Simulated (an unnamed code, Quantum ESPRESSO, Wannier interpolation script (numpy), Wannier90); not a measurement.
# Do two codes agree on the Hall response of FeNi3?, part 2 of 2

Aim: run one cell of FeNi3 through two programs and see how far the Hall conductivities agree.

unnamed code, and Quantum ESPRESSO with Wannier90; PBE, plane waves, spinors with spin–orbit coupling; Wannier interpolation.

So far. Step 4 (Sums over the zone): On the meshes from coarse to fine the spin Hall component z:xy at 300 K reads 222, 241 and 231 (hbar/e) S/cm. The last step changes it by about 5 %. Step 5 (Self-consistent run, Quantum ESPRESSO): The run ends ferromagnetic, in the typed pattern.

### 7. Overlaps, projections and spin matrices

Level of this step: PBE plane-wave DFT on spinors with spin-orbit coupling, PseudoDojo norm-conserving fully relativistic potentials; Wannier functions (Quantum ESPRESSO).

Overlaps between neighbouring points give spreads and the position operator; the spin matrices serve the spin current.

Contents of pw2wan.in:

```
&inputpp
  outdir = './tmp', prefix = 'w', seedname = 'w'
  write_mmn = .true., write_amn = .true., write_spn = .true., spn_formatted = .true.
/
```

Run with:

```console
> OMP_NUM_THREADS=1 mpirun -n 4 pw2wannier90.x -in pw2wan.in > pw2wannier90.out
```

The log of the run:

```text
[excerpt: banner, timings and solver notes left out]
[banner, memory and clock lines left out]
     Reading nscf_save data
     ./tmp/w.save/
     IMPORTANT: XC functional enforced from input :
     Exchange-correlation= PBE
                           (   1   4   3   4   0   0   0)
     Any further DFT definition will be discarded
     Please, verify this is what you really want
     Reading collected, re-writing distributed wavefunctions
      Spin CASE ( non-collinear )
  Wannier mode is: standalone
  -----------------
  *** Reading nnkp
  -----------------
[...]
0.000000    0.000000    0.000000  1  1  1    1.000000
[... cut ...]
  *** Compute  A projections
  Number of local k points =       64
  AMN calculated
  ---------------
  *** Compute  M
  ---------------
  Number of local k points =       64
  MMN calculated
  ------------------
  *** Compute  Spin
  ------------------
  Number of local k points =       64
  SPIN calculated
  *** Orbital terms are not computed
  *** SHC terms are not computed
  ----------------
  *** Write bands
  ----------------
  *** Plot info is not printed
  *** Parity info is not printed
  ------------
  *** Stop pp
  ------------
     Internal routines:
     Internal routines:
```

### 8. Wannier90

The subspace is chosen for smoothness across the zone with the frozen states kept; with no localisation steps the functions are the projections of the trial orbitals on that subspace.

Contents of w.win:

```
num_wann = 72
num_bands = 146
exclude_bands = 1-32
dis_win_max = 72.49
dis_froz_max = 21.6
dis_num_iter = 100
dis_conv_tol = 1e-7
dis_mix_ratio = 0.8
num_iter = 0
conv_tol = 1e-6
conv_window = 4
num_print_cycles = 50
guiding_centres = true
spinors = true
spn_formatted = true
write_u_matrices = true
begin projections
f=0.000000,0.000000,0.000000:s;p;d
f=0.000000,0.500000,0.500000:s;p;d
f=0.500000,0.000000,0.500000:s;p;d
f=0.500000,0.500000,0.000000:s;p;d
end projections
begin unit_cell_cart
ang
 3.54500000 0.00000000 0.00000000
 0.00000000 3.54500000 0.00000000
 0.00000000 0.00000000 3.54500000
end unit_cell_cart
begin atoms_frac
Fe 0.00000000 0.00000000 0.00000000
Ni 0.00000000 0.50000000 0.50000000
Ni 0.50000000 0.00000000 0.50000000
Ni 0.50000000 0.50000000 0.00000000
end atoms_frac
mp_grid = 4 4 4
begin kpoints
 0.0000000000 0.0000000000 0.0000000000
 0.0000000000 0.0000000000 0.2500000000
 0.0000000000 0.0000000000 0.5000000000
 ... (the rest of the uniform mesh)
end kpoints
```

Run with:

```console
> OMP_NUM_THREADS=1 mpirun -n 4 wannier90.x w > wannier90.out
```

The log of the run:

```text
[excerpt: banners, tables of k-points and intermediate centres left out]
                                    SYSTEM
                                    ------
                              Lattice Vectors (Ang)
                    a_1     3.545000   0.000000   0.000000
                    a_2     0.000000   3.545000   0.000000
                    a_3     0.000000   0.000000   3.545000
                   Unit Cell Volume:      44.55010  (Ang^3)
                        Reciprocal-Space Vectors (Ang^-1)
                    b_1     1.772408   0.000000   0.000000
[...]
 All done: wannier90 exiting
```

Read from the output:

```
gauge-invariant spread : 36.21 Å²
diagonal spread        : 3.19e-6 Å²
off-diagonal spread    : 31.18 Å²
total spread           : 67.38 Å²
```

Interpolated by postw90 (geninterp) along a path through the zone, the model misses the run's bands near the Fermi energy by 6.8 meV r.m.s. (104 meV at most).

### 9. Berry-phase sums

The same sums are made on Wannier90's model.

A script takes Wannier90's subspace and gauge as they are, with no iterations of its own, and reads the exact spin matrices. Pairs of states closer than 0.02 eV are damped in the spin and orbital sums (the key broadening serves the optics alone). Meshes are rounded to multiples of the Wannier mesh, and the results are averaged over the point group, which imposes its zeros and equalities. Vectors are given as (σ_yz, σ_zx, σ_xy). The axis is that of the majority spin, which the programs print as a positive magnetization (up less down electrons); the magnetic moment of electrons points against their spin, so papers that count along it give the other sign.

Contents of berry.in:

```
seed = w
model = wannier90
reduce_mesh = true
fermi_energy = 18.60231
temperature = 300
threads = 4
electrons = 38
moments = -0.000 0.000 2.987  0.000 -0.000 0.709  0.000 -0.000 0.709  -0.000 0.000 0.708
meshes = 20 20 20  40 40 40  60 60 60
outer_window = 9.24 72.49
frozen_window = 9.24 21.6
broadening = 0.2
plane = -0.5 -0.0 -0.5  1 0 0  0 0 1
plane_points = 61
node_window = 0.2
node_mesh = 10
```

Run with:

```console
> python berry.py berry.in
```

The log of the run:

```text
Wannier interpolation of Berry-phase quantities

 bands 146, functions 72, k-points 64 (4 4 4), neighbours 6
 states in the outer window: 136 to 144; frozen: 44 to 48
 subspace: Omega_I = 36.2069 A^2 [...]; least singular value of the projections 2.76e-01; [...]; share on the trial orbitals 0.9763
 total spread 67.3849 A^2
   n      centre (A)                     spread (A^2)
   1    0.0000    0.0000    0.0000     1.6187
   2    0.0000    0.0000    0.0000     1.6526
   3    0.0000    0.0000    0.0000     1.5194
   4    0.0000    0.0000    0.0000     1.5725
   5    0.0000    0.0000    0.0000     1.5194
   6    0.0000    0.0000    0.0000     1.5725
[...]
sums are averaged over 16 operations of the point group (8 with time reversal)
 Fermi level of the model for 38 electrons at 300 K: 18.6089 eV (+7 meV from the typed one)
 model ready after 47 s

 anomalous Hall conductivity at the Fermi level (S/cm)
   mesh            T = 0: yz          zx          xy    |  T: yz          zx          xy       seconds   points summed
   20   20   20          0.0         0.0      -269.4  |         0.0         0.0      -180.6      43.9      8000
   40   40   40          0.0         0.0       102.7  |         0.0         0.0       646.6      34.9      8064
   60   60   60          0.0         0.0       -74.7  |         0.0         0.0        53.9      76.4     18432
 mesh 20 20 20: spin Hall z:xy x:yz y:zx     216.3    1702.8    1935.6; orbital    1123.5    1213.7    1269.4; Nernst   0.000   0.000  -0.612
 mesh 40 40 40: spin Hall z:xy x:yz y:zx     216.0    1686.5    1676.4; orbital    1081.9    1183.1    1226.1; Nernst   0.000   0.000   5.234
 mesh 60 60 60: spin Hall z:xy x:yz y:zx     223.0    1718.6    1723.0; orbital    1101.3    1195.5    1233.6; Nernst   0.000   0.000   0.475
 largest part removed by the averaging on the shifted mesh 20 20 20 (noise of model and mesh): ahc 12, shc 81, ohc 13

 at the Fermi level, T = 300 K: states below 38.000, density of states 3.402 /eV a cell
 anomalous Nernst conductivity yz zx xy (A/(m K)):     0.000     0.000     0.475
 plasma energies xx yy zz (eV):    5.592    5.592    5.578
 spin moment of the model (muB):    0.000    0.000    4.951
 orbital moment about the atoms (muB):   0.0000   0.0000   0.2016
 spin Hall conductivity ((hbar/e) S/cm); rows current, columns field
   x         0.0        0.0        0.0
             0.0        0.0     1718.6
             0.0    -1723.0        0.0
   y         0.0        0.0    -1718.6
             0.0        0.0        0.0
          1723.0        0.0        0.0
   z         0.0      223.0        0.0
          -223.0        0.0        0.0
             0.0        0.0        0.0
 orbital (atom-centred) Hall conductivity ((hbar/e) S/cm); rows current, columns field
   x         0.0        0.0        0.0
             0.0        0.0     1195.5
             0.0    -1233.6        0.0
   y         0.0        0.0    -1195.5
             0.0        0.0        0.0
          1233.6        0.0        0.0
   z         0.0     1101.3        0.0
         -1101.3        0.0        0.0
             0.0        0.0        0.0
[...]
curvature map on 61 x 61 points: largest |Omega| x y z (A^2)      398.6        0.0      596.7

 touching points of neighbouring bands within 0.2 eV: 40 found (40 s; the search isn't exhaustive)
    k (fractional)              lower band  E-EF (eV)  Chern number
  -0.0688   0.0243   0.0000       35       0.152 line or unresolved
   0.0243  -0.0688   0.0000       35       0.152 line or unresolved
  -0.4461   0.0101   0.0000       39      -0.023 line or unresolved
   0.0101  -0.4461   0.0000       39      -0.023 line or unresolved
   0.0000   0.0000   0.1150       35      -0.036       -1
  -0.5000  -0.5000   0.4808       41       0.089       -1
  -0.0678  -0.5000  -0.0670       39       0.005 line or unresolved
  -0.5000  -0.0678  -0.0670       39       0.005 line or unresolved
   0.5000   0.2336  -0.4261       38      -0.081 line or unresolved
   0.2336   0.5000  -0.4261       38      -0.081 line or unresolved
  -0.5000   0.2336   0.4261       38      -0.081 line or unresolved
   0.2336   0.5000   0.4261       38      -0.081 line or unresolved
   0.4780   0.4059  -0.4779       38      -0.087 line or unresolved
   0.4059   0.4780  -0.4779       38      -0.087 line or unresolved
   0.2109  -0.4248  -0.5000       38      -0.054 line or unresolved
  -0.4248   0.2109  -0.5000       38      -0.054 line or unresolved
   0.4059   0.4780   0.4779       38      -0.087 line or unresolved
   0.4780   0.4059   0.4779       38      -0.087 line or unresolved
   0.4059  -0.4780   0.4779       38      -0.087 line or unresolved
  -0.4780   0.4059   0.4779       38      -0.087 line or unresolved
  -0.2336   0.5000   0.4261       38      -0.081 line or unresolved
  -0.5000  -0.2336   0.4261       38      -0.081 line or unresolved
   0.5000  -0.2336  -0.4261       38      -0.081 line or unresolved
  -0.2336   0.5000  -0.4261       38      -0.081 line or unresolved
  -0.2841  -0.4476   0.5000       38      -0.040 line or unresolved
  -0.1842  -0.4218   0.5000       38      -0.037 line or unresolved
  -0.4218  -0.1842   0.5000       38      -0.037 line or unresolved
   0.4990  -0.3983  -0.5000       38      -0.095 line or unresolved
  -0.3983   0.4990  -0.5000       38      -0.095 line or unresolved
  -0.2390   0.4316  -0.5000       38      -0.056 line or unresolved
   0.4316  -0.2390  -0.5000       38      -0.056 line or unresolved
  -0.4992  -0.4126  -0.5000       38      -0.170 line or unresolved
  -0.4126  -0.4992  -0.5000       38      -0.170 line or unresolved
  -0.3953  -0.4990  -0.5000       38      -0.080 line or unresolved
  -0.4990  -0.3953  -0.5000       38      -0.080 line or unresolved
  -0.3805   0.4983   0.5000       38      -0.010 line or unresolved
   0.4983  -0.3805   0.5000       38      -0.010 line or unresolved
  -0.4037   0.0107   0.0000       39       0.060 line or unresolved
   0.0107  -0.4037   0.0000       39       0.060 line or unresolved
  -0.5000  -0.5000   0.3678       37       0.001       -1

 done after 267 s
```

It took 4.5 min on 4 threads; peak memory 0.99 GiB.

The model follows the run's bands within 1.5 eV of the Fermi energy to 6.8 meV r.m.s. and 104 meV at worst, inside the 50 and 400 meV that were set as limits.

On the meshes from coarse to fine the Hall conductivity along the spin axis at 300 K reads -181, 647 and 54 S/cm. The last step changes it by about 1099 %, so the sum is not converged.

On the meshes from coarse to fine the spin Hall component z:xy at 300 K reads 216, 216 and 223 (hbar/e) S/cm. The last step changes it by about 3 %.

### 10. Side by side

Potentials: norm-conserving in the unnamed code, norm-conserving in Quantum ESPRESSO (the same PseudoDojo files). Cutoffs 1070 and 1129.3 eV, self-consistent meshes 6×6×6 and 6×6×6, smearing 0.05 and 0.05 eV.

```csv
quantity,unnamed code,Quantum ESPRESSO
Hall conductivity along the spin axis (S/cm),-113,54
spin Hall conductivity ((hbar/e) S/cm),231,223
"miss along the path near the Fermi energy, r.m.s. (eV)",0.006264,0.0068
```

The runs together. Table of anomalous Hall conductivity by shift of the Fermi energy, zero at the neutral filling:

```csv
shift of the Fermi energy (eV),unnamed code (S/cm),Quantum ESPRESSO (S/cm)
-1.50,-1344,-1365
-1.25,-44.1,151
-1.00,-2927,-2970
-0.75,-245,-283
-0.50,-699,-536
-0.25,-328,-325
0.00,-113,53.9
0.25,-126,-37.1
0.50,192,163
0.75,19.1,265
1.00,-130,-104
1.25,382,6047
1.50,89.2,527
```

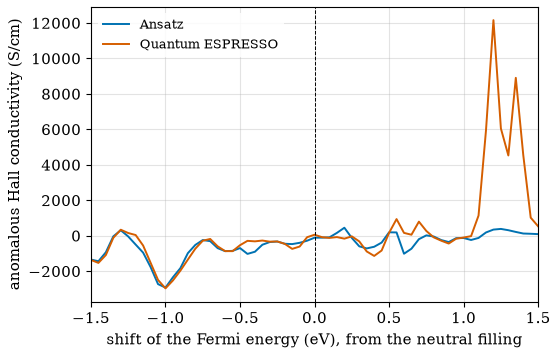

Anomalous Hall conductivity against shift of the Fermi energy.

### 11. Summary of results

```yaml
hall_conductivity_along_the_spin_axis_dft: -113 S/cm
hall_conductivity_along_the_spin_axis_quantum_espresso: 54 S/cm
spin_hall_conductivity_dft: 231 (hbar/e) S/cm
spin_hall_conductivity_quantum_espresso: 223 (hbar/e) S/cm
```

In words: The Hall conductivities, -113 and 54, differ by 148 % of the larger, which lies inside the last mesh step of the sums (593), so no difference between the programs is shown. The spin Hall conductivities, 231 and 223, differ by 3.5 % of the larger, which lies inside the last mesh step of the sums (10), so no difference between the programs is shown. In doubt for the unnamed code: the Hall value (not converged in the mesh). A shift of the Fermi energy by ±0.1 eV moves the largest component of the unnamed-code model between -401 and -92.3 S/cm, so doping, disorder or another functional can change it much. In doubt for Quantum ESPRESSO: the Hall value (not converged in the mesh). Over the scan the two curves (xy) lie furthest apart at a shift of 1.20 eV (345 against 12157), which is 97 % of the larger curve's peak. Both models are summed by one script on like meshes, so this tests the states and the Wannier functions, not the sum. The spin operators differ too: projected for the unnamed code, exact for Quantum ESPRESSO. postw90, at 0 K, on coarse meshes and at the typed Fermi energy, gives a Hall vector of (0, 0, -22) S/cm on 12×12×12 and a spin Hall component z:xy of 119 on 12×12×12; sums at 0 K on such meshes scatter widely, and this one lies far from the dense value. The self-consistent runs give net moments of 4.94 and 4.93 μB a cell. In the results only the spin Hall component with the spin along the moments is given; where spin–orbit splittings are small, it also hangs on the damping of close pairs (0.02 eV here). Only the intrinsic part is computed; wherever there are carriers, scattering adds side-jump and skew parts of either sign. The typed magnetic state was kept; it was not shown to be the lowest, and a real sample may order otherwise.

[Logs and program files are shortened in this print: banners, set-up blocks, solver, clock and traceback lines can be left out without a mark of their own.]

[Logs are printed without paths, hosts, clocks, repeated set-up lines and the standing remarks that a program may print on its own settings, such as how far it seeks lower states.]

[Hosts, paths, dates, database ids (printed as entryN), source tags and the programs' standing remarks are cut or masked in the printed files.]

[Where a cell is said to come from a database of computed structures, the database is the Materials Project.]

[Lattice constants of own cells that a recipe calls measured were typed without a cited source.]

[This study's Quantum ESPRESSO runs used version 7.5.]
